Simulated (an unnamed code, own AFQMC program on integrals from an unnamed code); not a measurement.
**TaO₂ (quartet): AFQMC on the coupled-cluster ladder at angle O2–Ta1–O3 = 68.9°, def2-SVP**

How near does AFQMC come to the top of the ladder for TaO₂ (quartet)?

The runs use the unnamed code, Gaussian basis, and an in-house AFQMC program on its integrals; all values are calculated; def2-SVP, frozen cores.

The runs, in order: CCSD(T) on UHF; PBE (unrestricted); r2SCAN (unrestricted); PBE0 (unrestricted); CCSDT(Q) on UHF; B3LYP (unrestricted); wB97M-V (unrestricted); B2PLYP (unrestricted); CCSD(T) on ROHF; CCSDT(Q) on ROHF; Phaseless AFQMC, CISD trial on ROHF.

2 further runs of the same task are left out: 2 that didn't finish.

### Step 1. What is computed

The geometry derives from a PBE0/def2-TZVP stationary point (not a proven minimum). One angle is set to the value named; bond lengths are kept. No spin-orbit coupling is included. Elements past krypton take def2 core potentials.

3 atoms, charge 0, spin multiplicity 4.

Atoms are counted from 1 here; the program's logs count them from 0.

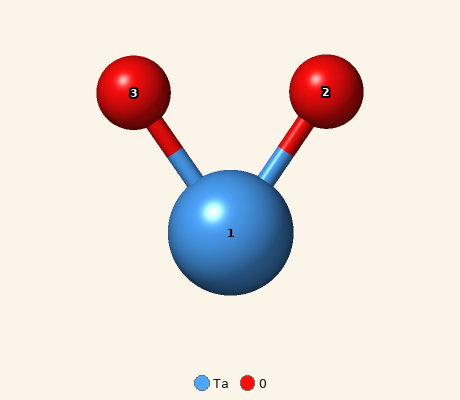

The structure; tantalum blue, oxygen red; atoms are numbered from 1 in the order of the file.

### Step 2. CCSD(T) on UHF

The input, in.yaml:

```yaml
crystal:
  periodic: [false, false, false]
  atoms:
    - {symbol: Ta, position_ang: [-0.222399, 0.000000, 0.000000]}
    - {symbol: O, position_ang: [1.257629, 0.000000, -1.015295]}
    - {symbol: O, position_ang: [1.257629, 0.000000, 1.015295]}
basis:
  gaussian: {orbitals: def2-SVP}
magnetization: {spin_polarized: true, initial_magnetization: 3}
correlation: {method: ccsd_t, electrons: outside_noble_gas, hamiltonian_folder: ham}
```

On the command line:

```
$ dft run in.yaml --threads 1 --pin off --events-out ev --progress --plain --max-ram 16896MiB --backend cuda --devices 0, --max-vram 18GiB
```

What it wrote, shortened:

```text
Functional definition: HF
  name "HF"
  cite "Fock, Z. Phys. 61, 126 (1930) doi:10.1007/BF01340294"
  parent pbe
[...]
571 factors; integrals over basis functions are off by at most 6.7e-4 eV
[...]
mean field -5602.13522810 eV, -205.8746723690 hartree, gradient 1.4e-6 eV, S^2 4.011009; 21 other end points of the search recorded, 0 dependent functions left out
determinant -5602.13522810 eV, -205.8746723690 hartree, with singles and doubles -5615.10950904 eV, -206.3514683992 hartree
determinant -5601.92620665 eV, -205.8669909723 hartree, with singles and doubles -5614.78401021 eV, -206.3395065379 hartree
determinant -5601.81308338 eV, -205.8628337691 hartree, with singles and doubles -5614.74503087 eV, -206.3380740738 hartree
determinant -5601.18253135 eV, -205.8396614093 hartree, with singles and doubles -5614.32786004 eV, -206.3227433285 hartree
determinant -5600.28344327 eV, -205.8066205316 hartree, with singles and doubles -5613.41579740 eV, -206.2892256446 hartree
determinant -5600.14246313 eV, -205.8014396072 hartree, with singles and doubles -5612.88239890 eV, -206.2696236111 hartree
determinant -5599.75224161 eV, -205.7870992310 hartree, with singles and doubles -5612.43711528 eV, -206.2532597402 hartree
determinant -5599.40757310 eV, -205.7744328967 hartree, with singles and doubles -5612.37351116 eV, -206.2509223318 hartree
determinant -5599.39655680 eV, -205.7740280553 hartree, with singles and doubles -5610.23670810 eV, -206.1723962675 hartree
determinant -5598.95529682 eV, -205.7578120501 hartree, with singles and doubles -5611.89898111 eV, -206.2334836741 hartree
determinant -5598.78679106 eV, -205.7516195775 hartree, with singles and doubles -5611.55636297 eV, -206.2208926896 hartree
determinant -5602.13522810 eV, -205.8746723690 hartree, with singles and doubles -5615.12682193 eV, -206.3521046364 hartree
determinant -5601.92620665 eV, -205.8669909723 hartree, with singles and doubles -5614.80233216 eV, -206.3401798572 hartree
determinant -5601.81308338 eV, -205.8628337691 hartree, with singles and doubles -5614.75705940 eV, -206.3385161141 hartree
6 core orbitals not correlated: weight in the atoms' cores, before any rotation towards them, 0.963 or more for the frozen orbitals, at most 0.032 for the correlated occupied ones
reference -5602.13522810 eV, -205.8746723690 hartree; 10, 7 occupied and 44, 47 virtual orbitals, 571 factors
second order -12.51704214 eV of doubles, -0.00000000 eV of singles
cycle   1  -12.99158856 eV  change    5.3e-6 eV  update   4.2e-6
perturbative correction -0.66991413 eV, -0.0246188901 hartree
Total energy: -5615.79673079 eV, -206.3767233328 hartree
```

It took 16 s on 1 × NVIDIA H100 80GB HBM3 with 1 thread of AMD EPYC 7R13 (Zen 3), shared host; peak host memory 0.84 GiB.

From the report: ⟨S²⟩ of the determinant 4.011 (pure quartet: 3.75); correlation -13.6615 eV; T1 0.063; largest double amplitude 0.06.

This run also writes the integrals to the folder ham.

### Step 3. PBE (unrestricted)

Edit in.yaml of step 2 so:

```diff
@@ -9,2 +9,3 @@
 magnetization: {spin_polarized: true, initial_magnetization: 3}
-correlation: {method: ccsd_t, electrons: outside_noble_gas, hamiltonian_folder: ham}
+hamiltonian: {xc: {name: PBE}}
+output: {orbitals: {seedname: orbitals}}
```

On the command line:

```
$ dft run in.yaml --threads 1 --pin off --events-out ev --progress --plain --max-ram 5632MiB --backend cpu
```

What it wrote, shortened:

```text
Functional definition: PBE
  name "PBE"
  cite "Perdew, Burke & Ernzerhof, Phys. Rev. Lett. 77, 3865 (1996) doi:10.1103/PhysRevLett.77.3865"
  parent pbe
[...]
590 factors; their error is unknown
[...]
mean field -5636.24199439 eV, -207.1280729118 hartree, gradient 3.8e-6 eV, S^2 3.758604; 17 other end points of the search recorded, 0 dependent functions left out
reference -5636.24203522 eV, -207.1280744121 hartree; 16, 13 occupied and 44, 47 virtual orbitals, 590 factors
Total energy: -5636.24203522 eV, -207.1280744121 hartree
```

Wall time 16 s (1 thread of AMD EPYC 7R13 (Zen 3), shared host); peak memory 0.72 GiB.

From the report: ⟨S²⟩ of the determinant 3.759 (pure quartet: 3.75).

### Step 4. r2SCAN (unrestricted)

Edit in.yaml of step 3 so:

```diff
@@ -9,3 +9,2 @@
 magnetization: {spin_polarized: true, initial_magnetization: 3}
-hamiltonian: {xc: {name: PBE}}
-output: {orbitals: {seedname: orbitals}}
+hamiltonian: {xc: {name: r2SCAN}}
```

Launched as before.

What it wrote, shortened:

```text
Functional definition: r2SCAN
  name "r2SCAN"
  cite "Furness, Kaplan, Ning, Perdew & Sun, J. Phys. Chem. Lett. 11, 8208 (2020) doi:10.1021/acs.jpclett.0c02405"
  cite "Furness, Kaplan, Ning, Perdew & Sun, J. Phys. Chem. Lett. 11, 9248 (2020) doi:10.1021/acs.jpclett.0c03077"
  parent r2scan
[...]
590 factors; their error is unknown
[...]
mean field -5638.03215012 eV, -207.1938599215 hartree, gradient 1.1e-5 eV, S^2 3.770235; 15 other end points of the search recorded, 0 dependent functions left out
reference -5638.03217414 eV, -207.1938608042 hartree; 16, 13 occupied and 44, 47 virtual orbitals, 590 factors
Total energy: -5638.03217414 eV, -207.1938608042 hartree
```

Wall time 33 s (1 thread of AMD EPYC 7R13 (Zen 3), shared host); peak memory 0.72 GiB.

From the report: ⟨S²⟩ of the determinant 3.770 (pure quartet: 3.75).

### Step 5. PBE0 (unrestricted)

Edit in.yaml of step 4 so:

```diff
@@ -9,2 +9,3 @@
 magnetization: {spin_polarized: true, initial_magnetization: 3}
-hamiltonian: {xc: {name: r2SCAN}}
+hamiltonian: {xc: {name: PBE0}}
+output: {orbitals: {seedname: orbitals}}
```

Launched as before.

What it wrote, shortened:

```text
Functional definition: PBE0
  name "PBE0"
  cite "Adamo & Barone, J. Chem. Phys. 110, 6158 (1999) doi:10.1063/1.478522"
  cite "Perdew, Burke & Ernzerhof, Phys. Rev. Lett. 77, 3865 (1996) doi:10.1103/PhysRevLett.77.3865"
  parent pbe
[...]
571 factors; integrals over basis functions are off by at most 6.7e-4 eV
[...]
mean field -5634.20403563 eV, -207.0531793087 hartree, gradient 9.5e-7 eV, S^2 3.779873; 4 other end points of the search recorded, 0 dependent functions left out
reference -5634.20406693 eV, -207.0531804591 hartree; 16, 13 occupied and 44, 47 virtual orbitals, 571 factors
Total energy: -5634.20406693 eV, -207.0531804591 hartree
```

Wall time 6.5 s (1 thread of AMD EPYC 7R13 (Zen 3), shared host); peak memory 0.72 GiB.

From the report: ⟨S²⟩ of the determinant 3.780 (pure quartet: 3.75).

### Step 6. CCSDT(Q) on UHF

Edit in.yaml of step 5 so:

```diff
@@ -9,3 +9,2 @@
 magnetization: {spin_polarized: true, initial_magnetization: 3}
-hamiltonian: {xc: {name: PBE0}}
-output: {orbitals: {seedname: orbitals}}
+correlation: {method: ccsdt_q, electrons: outside_noble_gas}
```

On the command line:

```
$ dft run in.yaml --threads 1 --pin off --events-out ev --progress --plain --max-ram 16896MiB --backend cuda --devices 0, --max-vram 18GiB
```

What it wrote, shortened:

```text
Functional definition: HF
  name "HF"
  cite "Fock, Z. Phys. 61, 126 (1930) doi:10.1007/BF01340294"
  parent pbe
[...]
1092 factors; integrals over basis functions are off by at most 1.2e-7 eV
[...]
mean field -5602.13553704 eV, -205.8746837225 hartree, gradient 1.3e-6 eV, S^2 4.011009; 21 other end points of the search recorded, 0 dependent functions left out
determinant -5602.13553704 eV, -205.8746837225 hartree, with singles and doubles -5615.10983387 eV, -206.3514803367 hartree
determinant -5601.92648866 eV, -205.8670013359 hartree, with singles and doubles -5614.78430199 eV, -206.3395172607 hartree
determinant -5601.81336203 eV, -205.8628440093 hartree, with singles and doubles -5614.74532467 eV, -206.3380848706 hartree
determinant -5601.18282727 eV, -205.8396722841 hartree, with singles and doubles -5614.32816595 eV, -206.3227545702 hartree
[...]
determinant -5602.13553704 eV, -205.8746837225 hartree, with singles and doubles -5615.12714656 eV, -206.3521165661 hartree
determinant -5601.92648866 eV, -205.8670013359 hartree, with singles and doubles -5614.80262375 eV, -206.3401905729 hartree
determinant -5601.81336203 eV, -205.8628440093 hartree, with singles and doubles -5614.75735346 eV, -206.3385269205 hartree
6 core orbitals not correlated: weight in the atoms' cores, before any rotation towards them, 0.963 or more for the frozen orbitals, at most 0.032 for the correlated occupied ones
reference -5602.13553704 eV, -205.8746837225 hartree; 10, 7 occupied and 44, 47 virtual orbitals, 1092 factors
second order -12.51708212 eV of doubles, -0.00000000 eV of singles
cycle   1  -11.70467553 eV  change    8.1e-1 eV  update   2.4e-1
[...]
cycle  27  -13.75902486 eV  change    2.3e-7 eV  update   5.7e-7
perturbative correction -0.07431903 eV, -0.0027311740 hartree
Total energy: -5615.96888093 eV, -206.3830497338 hartree
```

Wall time 43 s (1 × NVIDIA H100 80GB HBM3 with 1 thread of AMD EPYC 7R13 (Zen 3), shared host); peak host memory 0.95 GiB.

From the report: ⟨S²⟩ of the determinant 4.011 (pure quartet: 3.75); correlation -13.8333 eV; T1 0.066; largest double amplitude 0.09.

### Step 7. B3LYP (unrestricted)

Edit in.yaml of step 6 so:

```diff
@@ -9,2 +9,2 @@
 magnetization: {spin_polarized: true, initial_magnetization: 3}
-correlation: {method: ccsdt_q, electrons: outside_noble_gas}
+hamiltonian: {xc: {name: B3LYP}}
```

On the command line:

```
$ dft run in.yaml --threads 1 --pin off --events-out ev --progress --plain --max-ram 5632MiB --backend cpu
```

What it wrote, shortened:

```text
Functional definition: B3LYP
  name "B3LYP"
  cite "Stephens, Devlin, Chabalowski & Frisch, J. Phys. Chem. 98, 11623 (1994) doi:10.1021/j100096a001"
  cite "Becke, Phys. Rev. A 38, 3098 (1988) doi:10.1103/PhysRevA.38.3098"
  cite "Lee, Yang & Parr, Phys. Rev. B 37, 785 (1988) doi:10.1103/PhysRevB.37.785"
  cite "Vosko, Wilk & Nusair, Can. J. Phys. 58, 1200 (1980) doi:10.1139/p80-159"
[...]
571 factors; integrals over basis functions are off by at most 6.7e-4 eV
[...]
mean field -5639.44575482 eV, -207.2458089362 hartree, gradient 3.3e-6 eV, S^2 3.775166; 4 other end points of the search recorded, 0 dependent functions left out
reference -5639.44595145 eV, -207.2458161620 hartree; 16, 13 occupied and 44, 47 virtual orbitals, 571 factors
Total energy: -5639.44595145 eV, -207.2458161620 hartree
```

Wall time 7 s (1 thread of AMD EPYC 7R13 (Zen 3), shared host); peak memory 0.72 GiB.

From the report: ⟨S²⟩ of the determinant 3.775 (pure quartet: 3.75).

[end of part 1 of 2]
